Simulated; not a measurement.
# Refractive index and extinction of Mg₂C₃

Mg₂C₃ (space group C2/m, No. 12), a = 4.831 Å, b = 4.700 Å, c = 4.987 Å and β = 104.2°. The response was computed with PBE, for independent particles, on a mesh of 8 × 8 × 5 k-points, with Gaussian lines of 0.17 eV full width. The curves follow from the dielectric function for the field along x.

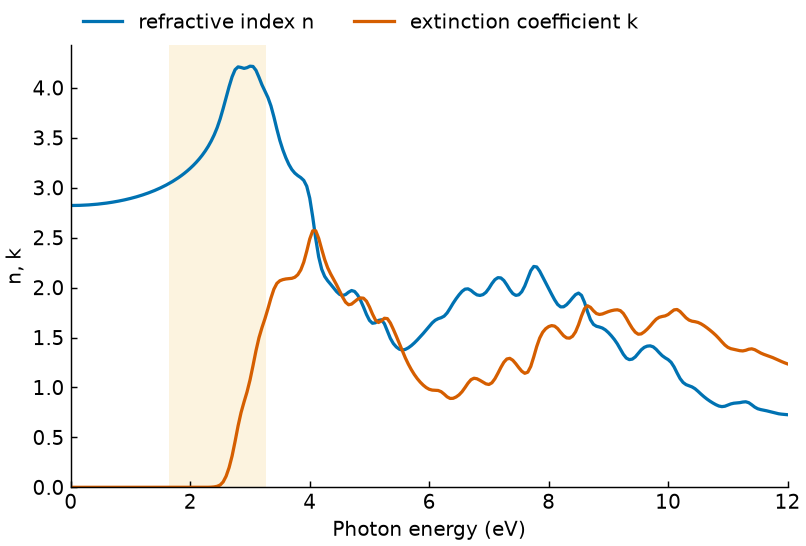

Far below the gap n is 2.82, and at 2 eV it has grown to 3.19. The smallest vertical gap on the mesh is 2.65 eV. n is largest at 3.0 eV, with 4.22. k, which sets how fast the wave dies away, is largest at 4.1 eV (2.57). Visible light is shaded.

Weak waves in the curves can still stem from the k-mesh. Excitons are missing, so measured absorption is stronger near its onset. Local fields are left out too. The smallest gap of all, 1.87 eV on the mesh, is indirect; the weak absorption that sets in there needs phonons and is missing here. PBE as a rule gives too small gaps, so direct absorption probably starts at a higher energy in the real crystal.

Measured cost: 59 s on 2 threads of AMD EPYC 9R45 (Zen 5), shared host (SCF and optical response, PBE, Mg2C3, 5 atoms, k-mesh 7×7×5, cutoff 420 eV, dense mesh 8×8×5).
